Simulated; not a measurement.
**Li: single-point calculation**

System: Li (C2/m, 3 atoms in the cell).
Method: DFT, r2SCAN, plane waves, PAW, no spin polarisation.

The structure derives from an entry of the Crystallography Open Database. Figures and captions count atoms from 1; the log counts them from 0 in places.

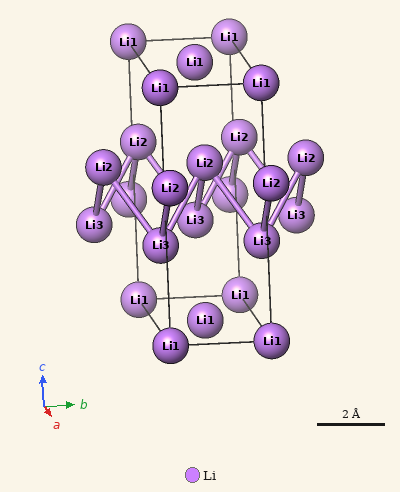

**Figure 1.** The structure (ball-and-stick view of the cell 2 times as large as that of the calculation, set on its symmetry axes, seen slightly off an axis; bonded neighbours outside the cell are drawn too; atoms are numbered from 1 in the order of the input). An atom can appear more than once, as a periodic image.

## Input
```yaml
crystal:
  lattice:
    - [1.5505, 0.8951815924, 7.5883]
    - [-1.5505, 0.8951815924, 7.5883]
    - [0.0, -1.7903631848, 7.5883]
  atoms:
    - { symbol: Li, position: [0.0, 0.0, 0.0] }
    - { symbol: Li, position: [0.19536, 0.19536, 0.25536] }
    - { symbol: Li, position: [0.80464, 0.80464, 0.74464] }
kpoints:
  mp_grid: { grid: [11, 11, 11] }
scf:
  occupations: { method: fermi_dirac, width: 0.05 }
hamiltonian:
  xc: r2scan
  pseudopotentials: { kind: paw }
output:
  forces: true
  stress: true
  eigenvalues: true
  efg: { contact_densities: true }
  populations: true
  write_density: true
  write_potential: true
  elf: true
  volumetric_format: npy
basis:
  ecutwfc: "600 eV"
```

Machine: 1 thread of Intel Xeon (Granite Rapids), 16 GiB of memory available, shared host.

Launch command:
```bash
dft run input.yaml --threads 1 --pin off --max-ram 3072MiB --backend cpu --events-out ev --progress --plain --runs-dir out
```

## Log
```
basis.fft_grid_basis auto: the FFT boxes are laid along the combinations [[1, -1, 0], [0, 1, 0], [0, -1, 1]] of the cell's own vectors, 3.101, 7.797 and 3.101 Å long. The dense box has 25×64×25 points. Along the cell's own vectors, as sized, it would have 64×64×64, 6.55 times as many. Of the 4 symmetry operations that the crystal satisfies within crystal.symmetry.tolerance (time reversal apart; of a slab, those that keep its plane) the dense box along the cell's own vectors carries 4, and the one as laid loses 2 of those. basis.fft_grid_basis: typed keeps the cell's own vectors: state it where this run's energies or levels are differenced outside the engine with another run's, or held beside a run that keeps those vectors. Those combinations have planes normal to reciprocal vector 3, as the cell's own vectors have. Each planar average written beside output.write_density, output.write_potential has a row for each plane of the box: 25. The volumetric files lie along those combinations, not along the cell's own vectors: a cube or XSF file states them, and fields.json those of NumPy files.
Engine: dft, x86_64-unknown-linux-gnu
Pseudopotentials: kind: paw
Pseudopotential: Li, paw, valence charge 3, recommended cutoff 500 eV (meta_gga), Li.paw
Functional definition: r2SCAN
  parameter k0 = 0.174
  parameter k1 = 0.065
  parameter a1 = 4.9479
  exchange = r2scan_x(k0 = k0, k1 = k1, a1 = a1)
  correlation = r2scan_c
Crystal: 3 atoms, lattice volume = 63.194 Å³
Basis set: ecut = 600 eV, 2101 PW (Γ), FFT grids on a1−a2, a2, −a2+a3, exchange–correlation on 100×256×100 points (64 copies of the dense FFT grid, shifted against one another)
Bands: 9, of which v1, the nominal top of the filled ones, is band 5 counted from 1 (4 counted from 0)
Symmetry: 4 space group operations
Space group: C2/m (ITA 12), of the structure as read, at distance tolerance 4.0e-5 Å
k-points: 366 of 1331
Non-local potential: Li, projectors of the file, l = 0: 3, l = 1: 2, l = 2: 1
PAW form: soft (Blöchl's): semilocal exchange-correlation on the pseudo side does not see the compensation charge
PAW one-centre angular grid: Li, 302 points (default); XC on 327 of its mesh's 2665 points in the sphere
Initial density: superposition of atomic densities (neutral atoms: chi_scale 0, normalization atom), corrected by the library's trained network
Initial wavefunctions: pseudopotential atomic-orbital guess
Functional: x = r2scan, c = r2scan; τ floored in thin density (d = 2e-4 eV/Å³)
SCF iter   1: F=—  HF=-615.343932 eV  |F-HF|=—  |Δ(HF+E_count)|=         —  Δρ=2.26e-3  dr2=2.17e-3  dr2_τ=1.02e-3  ethr=1.77e-3  ⟨swp⟩=4.1  Hψ=19460  notcnv=0
preconditioner: auto → none  [metal: Δε(μ)=0.003 eV  Ē_g=5.664 eV  σ=0.050 eV  W_gap=0.01  n_scr=4 (ndim 8)  ℏωp=8.1 eV  f_vac=0.000  D(μ)=1.81/eV (n_scr^D=4)  sad-step TF]
SCF iter   2: F=—  HF=-615.342933 eV  |F-HF|=—  |Δ(HF+E_count)|=   9.99e-4  Δρ=1.22e-3  dr2=8.60e-4  dr2_τ=2.95e-5  ethr=2.41e-5  ⟨swp⟩=2.0  Hψ=9490  notcnv=0  defer=26
SCF iter   3: F=—  HF=-615.343138 eV  |F-HF|=—  |Δ(HF+E_count)|=   2.05e-4  Δρ=3.00e-4  dr2=5.91e-4  dr2_τ=1.36e-6  ethr=9.56e-6  ⟨swp⟩=2.2  Hψ=5001  notcnv=0  defer=26
SCF iter   4: F=—  HF=-615.343045 eV  |F-HF|=—  |Δ(HF+E_count)|=   9.32e-5  Δρ=1.44e-4  dr2=4.66e-5  dr2_τ=5.93e-7  ethr=6.56e-6  ⟨swp⟩=1.0  Hψ=3279  notcnv=0  defer=26
SCF iter   5: F=—  HF=-615.343042 eV  |F-HF|=—  |Δ(HF+E_count)|=   2.52e-6  Δρ=5.26e-5  dr2=3.33e-6  dr2_τ=6.63e-8  ethr=5.18e-7  ⟨swp⟩=1.0  Hψ=3268  notcnv=0  defer=26
SCF iter   6: F=-615.343043 eV  HF=-615.343043 eV  |F-HF|=3.61e-8  |Δ(HF+E_count)|=   6.77e-7  Δρ=7.81e-6  dr2=3.87e-8  dr2_τ=1.60e-9  ethr=1.11e-9  ⟨swp⟩=5.3  Hψ=14424  notcnv=0
SCF 1 converged in 6 iterations: F = -615.343043 eV  dr2 = 3.87e-8
  greatest PAW one-centre occupation: 0.999 electrons in one spin orbital (limit 2), on the Li atom at site 0 (counted from 0), in its partial waves of l = 0
SCF converged after 6 iterations
Free energy (F): -615.343043 eV
Harris-Foulkes:  -615.343043 eV  (|F-HF|=3.61e-8)
Internal energy: -615.328957 eV  (E = F + TS)
E sigma→0 (E₀):  -615.336000 eV
Entropy (-TS):   -0.014086 eV (-4.695 meV/atom)
Fermi energy:    0.964486 eV
--- Per-component energies (eV) ---
  E_band       = -284.909419
  E_kinetic    = 63.465148
  E_local      = -403.803010  (includes V_loc(G=0)·N_el)
  E_nonlocal   = -99.966132
  E_hartree    = 120.705267
  E_xc         = -28.775577
  E_vxc        = -41.009140  (∫ρ·V_xc dr)
  E_paw        = -65.452757  (= ΣΔE_a)
  E_vpaw       = -47.495482  (= ΣTr[D̂ρ^β])
  E_aug_tail   = -0.000124  (compensation charges beyond the density's cutoff)
  E_vtau       = 2.488535  (kinetic-family band-sum trace: ∫τ·v_τ [+ j·A + Jᵃ·Aᵃ] dr)
  E_ewald      = -201.501771
  E_smearing   = -0.014086  (= −TS)
  E_closure    = 0.000000  (closes the sum)
  Σ components = -615.343043   (vs F -615.343043, Δ=0.00e0)
--- Forces (eV/Å), atoms counted from 1 ---
  atom   1  Li     0.00000000     0.00000000     0.00000000
  atom   2  Li     0.00000000     0.05470797     0.39849832
  atom   3  Li     0.00000000    -0.05470797    -0.39849832
  max |Σ_I F_I| component: 5.55e-17 eV/Å
--- Stress (GPa, compression-positive) ---
       -0.266884       0.000000       0.000000
        0.000000       0.198956       0.179878
        0.000000       0.179878       0.598975
  P = ⅓ Tr σ = 0.1770 GPa (1.770 kbar)
--- PAW observables at the nuclei: V_zz in 10²¹ V/m², potentials from the cell's mean, atoms counted from 1 ---
  atom   1  Li V_zz =    -0.013417   η = 0.7624   by run symmetry: allowed
            electrostatic potential = -161.523531 V   contact ρ = 94.345564 e/Å³
  atom   2  Li V_zz =    +0.022366   η = 0.8214   by run symmetry: allowed
            electrostatic potential = -161.746731 V   contact ρ = 94.386227 e/Å³
  atom   3  Li V_zz =    +0.022366   η = 0.8214   by run symmetry: allowed
            electrostatic potential = -161.746731 V   contact ρ = 94.386227 e/Å³
--- Band table (eV; the first three rows and the last of 366) ---
  k-point 0: bands = ["-47.3362", "-47.1627", "-47.1411", "-2.9271", "-0.7793", "-0.7655", "6.5812", "7.2530", "14.3531"]
  k-point 1: bands = ["-47.3353", "-47.1614", "-47.1407", "-2.7827", "-0.7483", "-0.4939", "6.5854", "7.4275", "12.9707"]
  k-point 2: bands = ["-47.3330", "-47.1578", "-47.1397", "-2.3493", "-0.4305", "0.0875", "6.6109", "7.8121", "10.6417"]
  k-point 365: bands = ["-47.3353", "-47.1616", "-47.1405", "-2.3298", "-2.1393", "1.1935", "3.9412", "11.5352", "12.6866"]
--- Löwdin populations: 3 sites ---
  site symbol       q [e]
     0     Li      2.9075
     1     Li      2.9126
     2     Li      2.9126
  spilling = 0.029704 (of n_electrons = 9.000000)
```

## File populations.tsv
```
# site	symbol	l	j	q
# orbitals = lowdin
# n_electrons = 9.000000
# spilling = 0.029704
0	Li	0_1S	-	1.979112
0	Li	0_2S	-	0.928396
1	Li	0_1S	-	1.975707
1	Li	0_2S	-	0.936871
2	Li	0_1S	-	1.975707
2	Li	0_2S	-	0.936871
```

## File rho_z.tsv
```
# z_ang	rho[e/angstrom^3]
# format = dft-planar-average/11
# lattice	1.550500000	0.895181592	7.588300000
# lattice	-1.550500000	0.895181592	7.588300000
# lattice	0.000000000	-1.790363185	7.588300000
# sites	3
# site	3	0.000000000	0.000000000	0.000000000
# site	3	0.000000000	-0.107421791	4.902648864
# site	3	0.000000000	0.107421791	17.862251136
0.000000	1.947996e-1
0.311866	1.837072e-1
0.623732	1.606245e-1
0.935598	1.462278e-1
1.247463	1.530809e-1
1.559329	1.751453e-1
1.871195	1.925716e-1
2.183061	1.880136e-1
2.494927	1.596949e-1
2.806793	1.201154e-1
3.118659	8.499347e-2
3.430524	6.349741e-2
3.742390	5.514875e-2
4.054256	5.514875e-2
4.366122	6.349741e-2
4.677988	8.499347e-2
4.989854	1.201154e-1
5.301720	1.596949e-1
5.613586	1.880136e-1
5.925451	1.925716e-1
6.237317	1.751453e-1
6.549183	1.530809e-1
6.861049	1.462278e-1
7.172915	1.606245e-1
7.484781	1.837072e-1
```

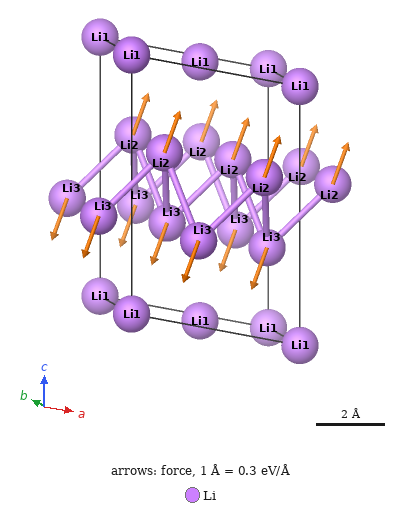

**Figure 2.** Forces on the atoms as orange arrows (ball-and-stick view of the cell 2 times as large as that of the calculation, set on its symmetry axes, seen slightly off an axis; bonded neighbours outside the cell are drawn too; atoms are numbered from 1 in the order of the input). The largest act on Li2, Li3 (0.40 eV/Å). The geometry is not a stationary point of this energy.

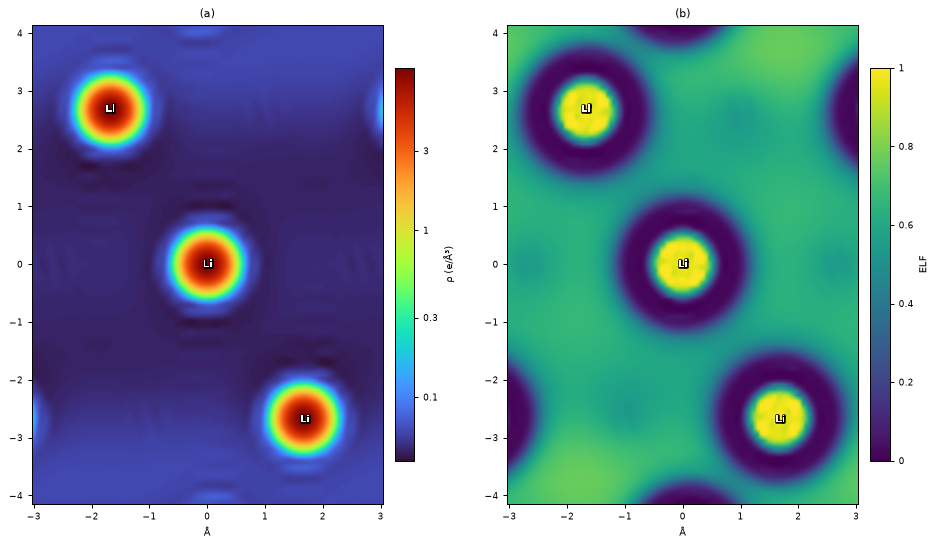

**Figure 3.** (a) valence pseudo-density; (b) electron localisation function on the (010) plane of the conventional cell. Away from the nuclei the density in this plane falls to 0.04 e/Å³ at its lowest.The strong features right at Li lie inside the PAW spheres (semicore, d or f shells) and say nothing about bonding. Core electrons are frozen (PAW), so the fields are smoothed inside the atomic spheres.

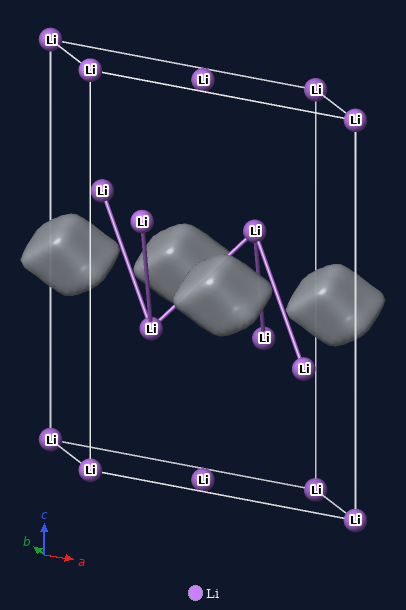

**Figure 4.** Isosurface of the ELF at 0.7 (grey), seen slightly off an axis. Core shells and regions of very low density are left out. Sticks mark near contacts. The outline is the cell set on symmetry axes. Values along the shortest contacts: Li–Li (2.72 Å): the ELF is about 0.45 at the midpoint (nearly free electrons, as in a simple metal).

## Key numbers

| quantity | value |
| --- | --- |
| outcome | converged |
| space group (tolerance 0.01 Å) | C2/m (12) |
| electrons treated | 9 |
| free energy | −615.3430 eV |
| Fermi energy | 0.964 eV |
| pressure | 0.18 GPa |
| largest force (length of the vector) | 0.402 eV/Å |
| wall time | 20 s |
| peak memory | 0.65 GiB |

## Remarks

Settings chosen away from the usual ones: basis.ecutwfc = "600 eV".
